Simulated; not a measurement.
# Al_H in AlH3 (Fd-3m), charge 0, part 2 of 2

How does the lattice of AlH3 (Fd-3m) respond to Al_H at charge 0, and which states lie at the filling edge? The model is a cell of 128 host atoms with 1 H taken out and 1 Al put in.

Plane-wave PAW DFT, LDA; relaxation and single points of a defect supercell.

So far: The structure; Relaxation, LDA.

### 3. Levels and charges at this geometry

Level of this step: plane-wave PAW DFT, LDA; single point of a neutral defect supercell on the structure relaxed with LDA.

This run also reports how far each state near the gap is spread.

File q0.point/input.yaml:

```yaml
crystal:
  checkpoint: "../q0.relax_smeared.run"
  host: checkpoint
basis:
  ecutwfc: 420
  xc_grid: 2
hamiltonian:
  xc: lda
kpoints:
  mp_grid: { grid: [1, 1, 1] }
scf:
  occupations: { method: fermi_dirac, width: 0.01 }
  max_iter: 60
output:
  forces: true
  eigenvalues: true
  charged_corrections:
    epsilon: 3.71
    static_epsilon: 7.72
    defect_position: [0.347455, 0.347455, 0.652545]
  eigenstates: { localisation: true }
  populations: true
  band_densities: [{ bands: [v1, v1] }, { bands: [c1, c1] }]
  write_density: true
  write_potential: true
  volumetric_format: npy
checkpoint:
  write: "../q0.point.run"
  compress: false
  write_wavefunctions: false
  write_every: 100000
```

Started as:

```sh
$ dft run input.yaml --threads 4 --pin off --max-ram 6594MiB --backend cpu --events-out ev --progress --plain --runs-dir out
```

Numbers of over 12 decimals in the logs are rounded to 6 here.

The log of the run:

```text
[...]
crystal.checkpoint: the structure is that of <dir>, a `relax` run, at its step 15: its result, under lda at a charge of 0 e; 128 atoms read, 0 with a starting moment; no density is read with it (checkpoint.read); crystal.structure_sha256 for this input is
[...]
Crystal: 128 atoms, lattice volume = 1433.417 Å³
Basis set: ecut = 420 eV, 27941 PW (Γ), exchange–correlation on 180×180×180 points (8 copies of the dense FFT grid, shifted against one another)
Bands: 225, of which v1, the nominal top of the filled ones, is band 97 counted from 1 (96 counted from 0)
Symmetry: 1 space group operations
[...]
k-points: 1
[...]
SCF iter   1: F=—  HF=-18406.960069 eV  |F-HF|=—  |Δ(HF+E_count)|=         —  Δρ=1.17e-2  dr2=1.61e0  ethr=1.77e-3  ⟨swp⟩=6.0  Hψ=1131  notcnv=0  defer=88
[...]
SCF iter   8: F=-18406.394229 eV  HF=-18406.394229 eV  |F-HF|=5.82e-10  |Δ(HF+E_count)|=   1.46e-8  Δρ=6.61e-7  dr2=8.35e-9  ethr=5.15e-11  ⟨swp⟩=27.0  Hψ=2343  notcnv=0
SCF 1 converged in 8 iterations: F = -18406.394229 eV  dr2 = 8.35e-9
[...]
SCF converged after 8 iterations
Free energy (F): -18406.394229 eV
[...]
Internal energy: -18406.394229 eV  (E = F + TS)
E sigma→0 (E₀):  -18406.394229 eV
Fermi energy:    1.760550 eV
[...]
--- Forces (eV/Å), atoms counted from 1 ---
  atom   1  Al     0.00163583     0.00296545     0.00310472
  atom   2  Al     0.00438273     0.00238453     0.00113207
  [... 10 atoms left out ...]
  atom  13  H     -0.00158270     0.00114727     0.00368040
  [... 1 atom left out ...]
  atom  15  H     -0.00041456    -0.00257277     0.00143200
  [... 3 atoms left out ...]
  atom  19  Al     0.00620345     0.00364476    -0.00638125
  atom  20  Al    -0.00791995    -0.00681528     0.00671998
  [... 1 atom left out ...]
  atom  22  Al     0.00185186     0.00588984    -0.01090272
  atom  23  H     -0.00114143     0.00031863     0.00371913
  atom  24  H      0.00595810    -0.00124837     0.00745871
  atom  25  H      0.00014182     0.00008901     0.00175484
  [... 4 atoms left out ...]
  atom  30  H     -0.00002136     0.00031213     0.00125822
  [... 1 atom left out ...]
  atom  32  H      0.00032859     0.00377092    -0.00112619
  [... 96 atoms left out ...]
  max |Σ_I F_I| component: 2.77e-5 eV/Å
--- Band table (eV) ---
[...]
--- Löwdin populations: 128 sites ---
  site symbol       q [e]
     0     Al      2.3370
     1     Al      2.3370
  [... 10 atoms left out ...]
    12      H      1.1831
  [... 1 atom left out ...]
    14      H      1.1830
  [... 3 atoms left out ...]
    18     Al      2.5550
    19     Al      2.5198
  [... 1 atom left out ...]
    21     Al      2.8185
    22      H      1.1817
    23      H      1.1694
    24      H      1.1817
  [... 4 atoms left out ...]
    29      H      1.1570
  [... 1 atom left out ...]
    31      H      1.1571
  [... 96 atoms left out ...]
  spilling = 0.013359 (of n_electrons = 194.000000)
--- Band densities, each state counted as filled ---
  window                                       electrons  max residual (eV)  cut levels
  bands: [v1, v1]                               2.000000             1.4e-9           0
  bands: [c1, c1]                               2.000000             1.3e-4           0
```

Wall time 12 s (4 threads of Arm Neoverse V2, shared host); peak memory 1.3 GiB.

The column dr2 measures how far the density is from self-consistency, as an energy; F and HF (Harris–Foulkes) agree once it is small.

From eigenstates.tsv, first k-point; energies on the run's zero. The participation number counts the atoms that a state is spread over, of 128; bands count from 0.

| spin | band | energy (eV) | occupation | participation | largest share on | share |
| --- | --- | --- | --- | --- | --- | --- |
| both | 91 | -1.277 | 2.00 | 41.9 | H6 | 0.09 |
| both | 92 | -1.263 | 2.00 | 48.6 | H12 | 0.06 |
| both | 93 | -0.552 | 2.00 | 21.3 | Al22 | 0.18 |
| both | 94 | 0.026 | 2.00 | 74.2 | H103 | 0.02 |
| both | 95 | 0.199 | 2.00 | 21.8 | Al22 | 0.19 |
| both | 96 | 0.821 | 2.00 | 12.1 | Al22 | 0.21 |
| both | 97 | 2.700 | 0.00 | 62.3 | Al22 | 0.04 |
| both | 98 | 2.793 | 0.00 | 76.1 | Al22 | 0.05 |
| both | 99 | 2.841 | 0.00 | 74.4 | Al19 | 0.05 |
| both | 100 | 2.889 | 0.00 | 70.6 | Al100 | 0.03 |
| both | 101 | 2.898 | 0.00 | 78.3 | Al83 | 0.03 |

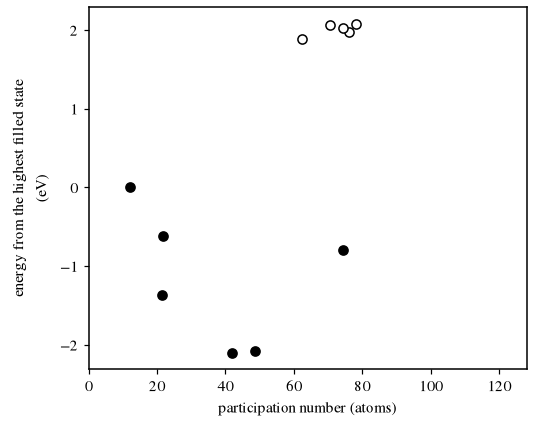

States next to the filling edge at the first k-point: energy against spread. Filled marks are occupied, open marks empty.

Under LDA at the zone centre alone, the highest filled state is spread over 12 of 128 atoms, and the lowest empty one, 1.88 eV above it, is spread over 62 of 128 atoms.

Valence electrons by atom (Löwdin), nearest atoms first, with the excess over far atoms of the same element, which can also hold differences between inequivalent host sites (the log counts sites from 0):

```csv
atom,distance from the centre (Å),electrons,excess
Al19,1.52,2.555,0.215
Al22,1.59,2.819,0.478
Al20,1.66,2.520,0.179
H32,2.13,1.157,-0.036
H30,2.14,1.157,-0.036
H13,2.27,1.183,-0.010
H15,2.27,1.183,-0.010
H25,2.52,1.182,-0.012
```

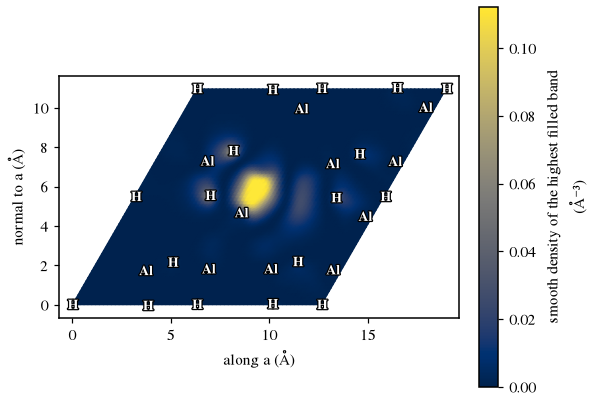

Smooth density of the highest filled band in the ac plane at fractional y = 0.349, through the centre, with atoms of Al and H within 0.45 Å of it.

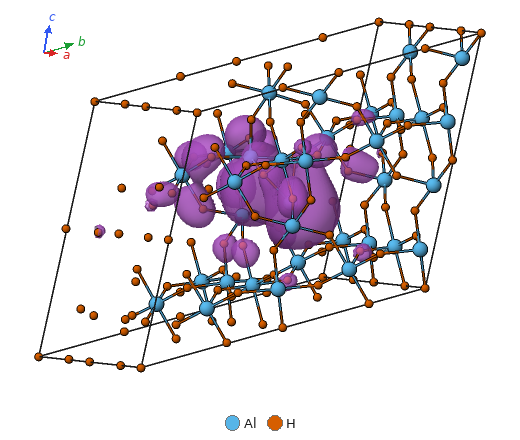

Surface of smooth density of the highest filled band = 0.0062 Å⁻³, which holds about 70 % of the integral of its size. Bonds to atoms that aren't drawn are left out.

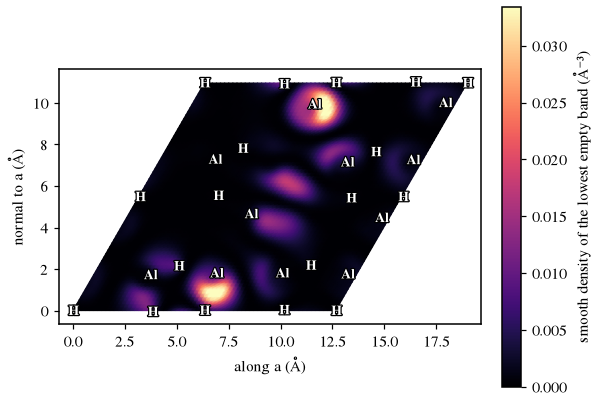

Smooth density of the lowest empty band in the ac plane at fractional y = 0.349, through the centre, with atoms of Al and H within 0.45 Å of it.

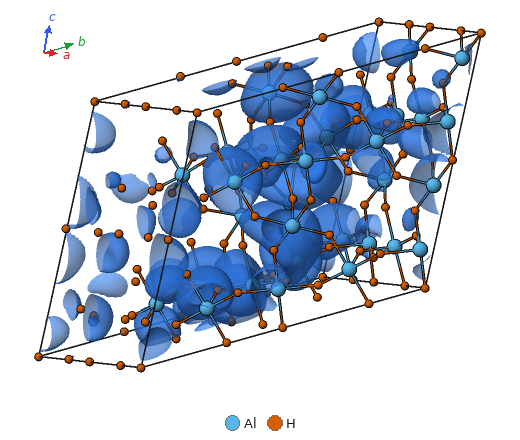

Surface of smooth density of the lowest empty band = 0.003 Å⁻³, which holds about 70 % of the integral of its size. Bonds to atoms that aren't drawn are left out.

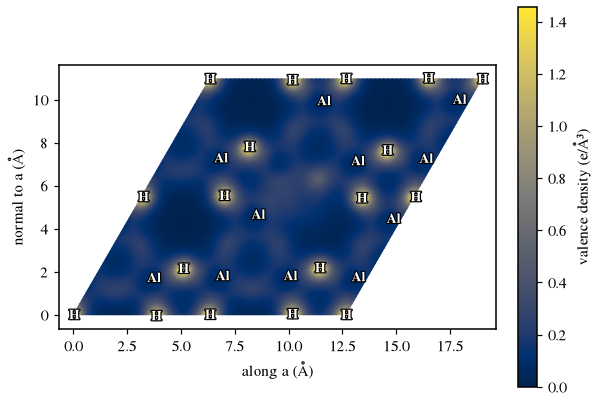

Valence density in the ac plane at fractional y = 0.349, through the centre, with atoms of Al and H within 0.45 Å of it. It is the smooth field of the valence electrons, not physical close to the nuclei.

From the caveats of place-levels on the LDA run of this state at the zone centre alone, each cut to its opening words:

- charge 0: its only k-point is the zone centre, where a defect's energies can be off by tenths of an eV or more

### 4. Summary of results

| Quantity | Value |
| --- | --- |
| charge | 0 |
| total moment | none, the run has no spin polarisation |
| energy gained in the first finished relaxation of this state as set up | 13.53 eV, from the randomly displaced start |
| largest displacement from the ideal sites | 1.59 Å |
| neighbours of Al22 | H 1.94, H 1.94, Al 2.61, H 2.76, H 2.76, H 2.77, H 2.77, Al 2.81 Å |
| move of Al22 off its site | 1.59 Å |
| highest filled state at the first k-point | spread over 12 of 128 atoms |
| lowest empty state at the first k-point | 1.88 eV above it, spread over 62 of 128 atoms |

In words: At charge 0 the cell relaxes by 13.53 eV from its start (a figure that depends in part on that start) in its first finished relaxation; after the last one (LDA) atoms stand up to 1.59 Å from the ideal sites; at the first k-point the highest filled state is spread over 12 of 128 atoms and the lowest empty one lies 1.88 eV above it. place-levels (LDA) holds charge 0 at 0 μB, and puts (+1/0) at 0.75 eV (no change of the lowest state) and (0/−1) at 2.72 eV above the valence top, with a gap of 2.85 eV. The energy fell by 13.535 eV from the randomly displaced start; against the sites as typed, Al22 ends farthest off, by 1.59 Å, once the mean shift is taken out. Al22 ends 1.59 Å from where it was put, so the defect's name tells the start alone. Fixed occupations did not converge here, and a width of 0.01 eV did. Keep in mind: sampling at the zone centre alone can move energies of charged and open-shell states by tenths of an eV or more in cells of this size; LDA makes the gap too small and tends to spread out bound carriers.

[Logs are printed without paths, hosts, clocks, repeated set-up lines and the standing remarks that a program may print on its own settings, such as how far it seeks lower states.]

[Hosts, paths, dates, database ids (printed as entryN), source tags and the programs' standing remarks are cut or masked in the printed files.]

[A defect's name tells the site on which it was built; relaxed atoms can leave that site.]

[For some hosts the program warned that the k-mesh of the response run may be too coarse for force constants and the static dielectric constant; such warnings are not shown here.]
